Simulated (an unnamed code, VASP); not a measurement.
**Cross-check of NdN between VASP and the unnamed code**

Wanted: the spread between two codes on one cell, functional and k mesh.

Calculated with the unnamed code; plane waves, with VASP 6.6.1 beside it; band structure at HSE06 and band structure at PBE0.

In doubt: where a d or f shell is part filled, a hybrid can land on a higher state, so the values of those runs are not to be relied on; a part-filled 4f shell, where there is one, can sit in one of many states, so energies may not be the lowest and differences between runs may mislead; derivatives with an open 4f shell can jump between states, which bears on forces and vibrations.

## (1) Starting point

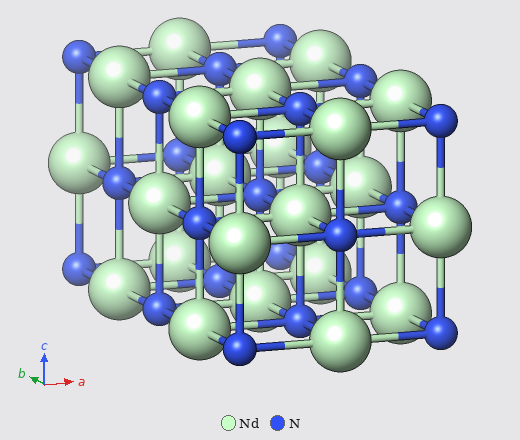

Start, viewed slightly off an axis; neodymium light green, nitrogen blue. 1×2×1 cells are drawn. This picture shows the conventional cell, with its axes. Some periodic images of atoms are drawn too.

Coordinates:

```xyz
2
Lattice="0.0000 2.5660 2.5660 2.5660 0.0000 2.5660 2.5660 2.5660 0.0000" Properties=species:S:1:pos:R:3 pbc="T T T"
Nd    2.5660    2.5660    2.5660
N     0.0000    0.0000    0.0000
```

## (2) VASP: band structure, HSE06

The same path points are solved in both programs, so levels can be compared one by one.

Lines of VASP's logs that name or quote its potential files are left out.

File INCAR:

```
SYSTEM = NdN
PREC = Accurate
ENCUT = 460
EDIFF = 1E-06
NELM = 100
ISMEAR = 0
SIGMA = 0.03
LREAL = .FALSE.
ALGO = Normal
LHFCALC = .TRUE.
AEXX = 0.25
GGA = PE
HFSCREEN = 0.2
LASPH = .TRUE.
NBANDS = 16
ISPIN = 2
MAGMOM = 3 0
LMAXMIX = 6
PRECFOCK = Fast
LORBIT = 11
LWAVE = .FALSE.
LCHARG = .FALSE.
KPAR = 4
```

File POSCAR:

```
NdN
1.0
    0.0000000000      2.5660000000      2.5660000000
    2.5660000000      0.0000000000      2.5660000000
    2.5660000000      2.5660000000      0.0000000000
Nd N
1 1
Direct
    0.5000000000      0.5000000000      0.5000000000
    0.0000000000      0.0000000000      0.0000000000
```

File KPOINTS:

```
Automatic mesh
0
Gamma
5 5 5
0 0 0
```

File KPOINTS_OPT:

```
Line mode
10
Line-mode
Reciprocal
  0.00000000   0.00000000   0.00000000 GAMMA
  0.50000000   0.00000000   0.50000000 X

  0.50000000   0.00000000   0.50000000 X
  0.50000000   0.25000000   0.75000000 W

  0.50000000   0.25000000   0.75000000 W
  0.37500000   0.37500000   0.75000000 K

  0.37500000   0.37500000   0.75000000 K
  0.00000000   0.00000000   0.00000000 GAMMA

  0.00000000   0.00000000   0.00000000 GAMMA
  0.50000000   0.50000000   0.50000000 L

  0.50000000   0.50000000   0.50000000 L
  0.62500000   0.25000000   0.62500000 U

  0.62500000   0.25000000   0.62500000 U
  0.50000000   0.25000000   0.75000000 W

  0.50000000   0.25000000   0.75000000 W
  0.50000000   0.50000000   0.50000000 L

  0.50000000   0.50000000   0.50000000 L
  0.37500000   0.37500000   0.75000000 K

  0.62500000   0.25000000   0.62500000 U
  0.50000000   0.00000000   0.50000000 X
```

PAW data sets: Nd and N (PBE family, release 64).

Command:

```
$ mpirun -np 4 vasp_std
```

Numbers of over 12 decimals in the logs are rounded to 6 here.

Log:

```text
[banner, memory and clock lines left out]
running    4 mpi-ranks, on    1 nodes
 distrk:  each k-point on    1 cores,    4 groups
 distr:  one band on    1 cores,    1 groups

 POSCAR found type information on POSCAR NdN
 POSCAR found :  2 types and       2 ions
 LDA part: xc-table for (Slater+PW92), standard interpolation
 found WAVECAR, reading the header
 POSCAR, INCAR and KPOINTS ok, starting setup
 FFT: planning ... GRIDC
 FFT: planning ... GRID_SOFT
 FFT: planning ... GRID
 reading WAVECAR
 the WAVECAR file was read successfully
 initial charge from wavefunction
 entering main loop
       N       E                     dE             d eps       ncg     rms          rms(c)
DAV:   1    -0.240053159022E+02   -0.24005E+02   -0.11456E+01  1040   0.537E+01    0.911E+00
DAV:   2    -0.263466612086E+02   -0.23413E+01   -0.24883E+00  1128   0.411E+01    0.560E+00
DAV:   3    -0.264687963948E+02   -0.12214E+00   -0.21592E-01  1072   0.542E+00    0.309E+00
DAV:   4    -0.264801580372E+02   -0.11362E-01   -0.33173E-02  1120   0.436E+00    0.159E+00
DAV:   5    -0.264902784191E+02   -0.10120E-01   -0.12285E-02  1032   0.363E+00    0.139E+00
DAV:   6    -0.264921069425E+02   -0.18285E-02   -0.26122E-03  1136   0.137E+00    0.892E-01
DAV:   7    -0.264931784132E+02   -0.10715E-02   -0.77665E-04   984   0.509E-01    0.456E-01
DAV:   8    -0.264933990499E+02   -0.22064E-03   -0.16851E-04  1056   0.347E-01    0.229E-01
DAV:   9    -0.264935242232E+02   -0.12517E-03   -0.60817E-05   944   0.260E-01    0.140E-01
DAV:  10    -0.264935499754E+02   -0.25752E-04   -0.18179E-05   992   0.123E-01    0.875E-02
DAV:  11    -0.264935650884E+02   -0.15113E-04   -0.61206E-06   968   0.670E-02    0.480E-02
DAV:  12    -0.264935679382E+02   -0.28498E-05   -0.12536E-06   696   0.387E-02    0.294E-02
DAV:  13    -0.264935700234E+02   -0.20853E-05   -0.45087E-07   632   0.322E-02    0.175E-02
DAV:  14    -0.264935702360E+02   -0.21260E-06   -0.28289E-07   560   0.195E-02
   1 F= -.26493570E+02 E0= -.26493570E+02  d E =-.542051E-11  mag=     3.0000
 Start KPOINTS_OPT (optional k-point list driver)
k-point batch [1-10\100]
       N       E                     dE             ncg
DAV:   1     0.121054800280E+03   -0.34968E+04      752
DAV:   2    -0.114197851450E+04   -0.12630E+04      968
DAV:   3    -0.132610935983E+04   -0.18413E+03     1128
DAV:   4    -0.133781499537E+04   -0.11706E+02     1104
DAV:   5    -0.133969529312E+04   -0.18803E+01     1048
DAV:   6    -0.134001950675E+04   -0.32421E+00     1120
DAV:   7    -0.134005112777E+04   -0.31621E-01     1072
DAV:   8    -0.134005467063E+04   -0.35429E-02     1104
DAV:   9    -0.134005508198E+04   -0.41135E-03     1088
DAV:  10    -0.134005513510E+04   -0.53118E-04     1120
DAV:  11    -0.134005514209E+04   -0.69948E-05      968
DAV:  12    -0.134005514290E+04   -0.80943E-06      656
[...]
k-point batch [91-100\100]
       N       E                     dE             ncg
DAV:   1    -0.611324800601E+02   -0.71659E+04      784
DAV:   2    -0.119207224894E+04   -0.11309E+04     1016
DAV:   3    -0.135071090823E+04   -0.15864E+03     1120
DAV:   4    -0.136303688881E+04   -0.12326E+02     1008
DAV:   5    -0.136532883477E+04   -0.22919E+01     1080
DAV:   6    -0.136557990802E+04   -0.25107E+00     1008
DAV:   7    -0.136560609726E+04   -0.26189E-01     1080
DAV:   8    -0.136560887071E+04   -0.27734E-02     1024
DAV:   9    -0.136560920854E+04   -0.33783E-03     1032
DAV:  10    -0.136560924841E+04   -0.39874E-04      920
DAV:  11    -0.136560925363E+04   -0.52144E-05      824
DAV:  12    -0.136560925417E+04   -0.54375E-06      504
```

OUTCAR, selected parts (step 2):

```text
ion  position               nearest neighbor table
   1  0.500  0.500  0.500-   2 2.57   2 2.57   2 2.57   2 2.57   2 2.57   2 2.57
   2  0.000  0.000  0.000-   1 2.57   1 2.57   1 2.57   1 2.57   1 2.57   1 2.57

  LATTYP: Found a face centered cubic cell.
 ALAT       =     5.1320000000

 Subroutine GETGRP returns: Found 48 space group operations
 (whereof 48 operations were pure point group operations)

The static configuration has the point symmetry O_h .

 Found     10 irreducible k-points:

   k-points           NKPTS =     10   k-points in BZ     NKDIM =    125   number of bands    NBANDS=     16

   dimension x,y,z NGX =    28 NGY =   28 NGZ =   28
   dimension x,y,z NGXF=    56 NGYF=   56 NGZF=   56

   ENCUT  =  460.0 eV  33.81 Ry    5.81 a.u.   6.35  6.35  6.35*2*pi/ulx,y,z

   NELECT =      19.0000    total number of electrons

 k-points in reciprocal lattice and weights: Automatic mesh
   0.00000000  0.00000000  0.00000000       0.008
   0.20000000  0.00000000  0.00000000       0.064
   0.40000000  0.00000000  0.00000000       0.064
   0.20000000  0.20000000  0.00000000       0.048
   0.40000000  0.20000000  0.00000000       0.192
  -0.40000000  0.20000000  0.00000000       0.192
  -0.20000000  0.20000000  0.00000000       0.096
   0.40000000  0.40000000  0.00000000       0.048
  -0.40000000  0.40000000  0.00000000       0.096
  -0.40000000  0.40000000  0.20000000       0.192

  exchange ACFDT corr.  =         0.00000000  see jH, gK, PRB 81, 115126

 average (electrostatic) potential at core
       1 -50.3709       2 -56.4254

 E-fermi :   4.6542

 spin component 1
 k-point     1 :       0.0000    0.0000    0.0000
  band No.  band energies     occupation
    ...
      7       2.4592      1.00000
      8       2.4594      1.00000
      9       4.0559      1.00000
     10       4.0559      1.00000
     11       4.0559      1.00000
     12       8.3153      0.00000
     13       8.4404      0.00000
     14       9.4316      0.00000
     15       9.4316      0.00000
     16       9.4322      0.00000

 k-point     2 :       0.2000    0.0000    0.0000
  band No.  band energies     occupation
    ...
      7       2.3668      1.00000
      8       2.4614      1.00000
      9       2.6474      1.00000
     10       3.2773      1.00000
     11       3.2774      1.00000
     12       7.6935      0.00000
     13       8.6552      0.00000
     14       8.6554      0.00000
     15       8.9087      0.00000
     16       9.8872      0.00000

 k-point     3 :       0.4000    0.0000    0.0000
  band No.  band energies     occupation
    ...
      7       2.2486      1.00000
      8       2.2487      1.00000
      9       2.3216      1.00000
     10       2.3216      1.00000
     11       2.4643      1.00000
     12       8.1093      0.00000
     13       8.5623      0.00000
     14       8.5626      0.00000
     15       9.0292      0.00000
     16      10.8125      0.00000

 k-point     4 :       0.2000    0.2000    0.0000
  band No.  band energies     occupation
    ...
      7       2.3346      1.00000
      8       2.3346      1.00000
      9       2.3743      1.00000
     10       3.9993      1.00000
     11       3.9993      1.00000
     12       6.6961      0.00000
     13       8.6447      0.00000
     14       8.8608      0.00000
     15       8.8608      0.00000
     16       9.0666      0.00000

 k-point     5 :       0.4000    0.2000    0.0000
  band No.  band energies     occupation
    ...
      7       2.1881      1.00000
      8       2.2633      1.00000
      9       2.3031      1.00000
     10       3.1716      1.00000
     11       3.5296      1.00000
     12       7.1049      0.00000
     13       8.4914      0.00000
     14       8.6721      0.00000
     15       8.9703      0.00000
     16       9.2820      0.00000

 k-point     6 :      -0.4000    0.2000    0.0000
  band No.  band energies     occupation
    ...
      7       2.0117      1.00000
      8       2.2637      1.00000
      9       2.3756      1.00000
     10       2.9471      1.00000
     11       3.0145      1.00000
     12       8.1439      0.00000
     13       8.3871      0.00000
     14       8.5681      0.00000
     15       9.1135      0.00000
     16      10.3683      0.00000

  energy-cutoff  :      460.00
  volume of cell :       33.79
      direct lattice vectors                 reciprocal lattice vectors
     0.000000000  2.566000000  2.566000000    -0.194855807  0.194855807  0.194855807
     2.566000000  0.000000000  2.566000000     0.194855807 -0.194855807  0.194855807
     2.566000000  2.566000000  0.000000000     0.194855807  0.194855807 -0.194855807

 POSITION                                       TOTAL-FORCE (eV/Angst)
 -----------------------------------------------------------------------------------
      2.56600      2.56600      2.56600         0.000000      0.000000      0.000000
      0.00000      0.00000      0.00000         0.000000      0.000000      0.000000
 -----------------------------------------------------------------------------------
    total drift:                               -0.000000     -0.000002      0.000004

  FREE ENERGIE OF THE ION-ELECTRON SYSTEM (eV)
  ---------------------------------------------------
  free  energy   TOTEN  =       -26.4935702360 eV

  energy  without entropy=      -26.4935702360  energy(sigma->0) =      -26.49357024

 total charge
# of ion       s       p       d       f       tot
--------------------------------------------------
    1        1.994   5.598   0.506   3.034  11.132
    2        1.254   2.369   0.000   0.000   3.623
--------------------------------------------------
tot          3.249   7.967   0.506   3.034  14.755

 magnetization (x)
# of ion       s       p       d       f       tot
--------------------------------------------------
    1       -0.014  -0.097   0.039   2.917   2.845
    2       -0.006  -0.066   0.000   0.000  -0.073
--------------------------------------------------
tot         -0.020  -0.163   0.039   2.917   2.772

[... 6 further parts left out ...]
```

(Continued in part 2 of 2.)

[Lines on the potential files, build, host, timing and source positions are cut from VASP's logs without a mark.]

[Logs are printed without paths, hosts, clocks, repeated set-up lines and the standing remarks that a program may print on its own settings, such as how far it seeks lower states.]

[Hosts, paths, dates, database ids (printed as entryN), source tags and the programs' standing remarks are cut or masked in the printed files.]
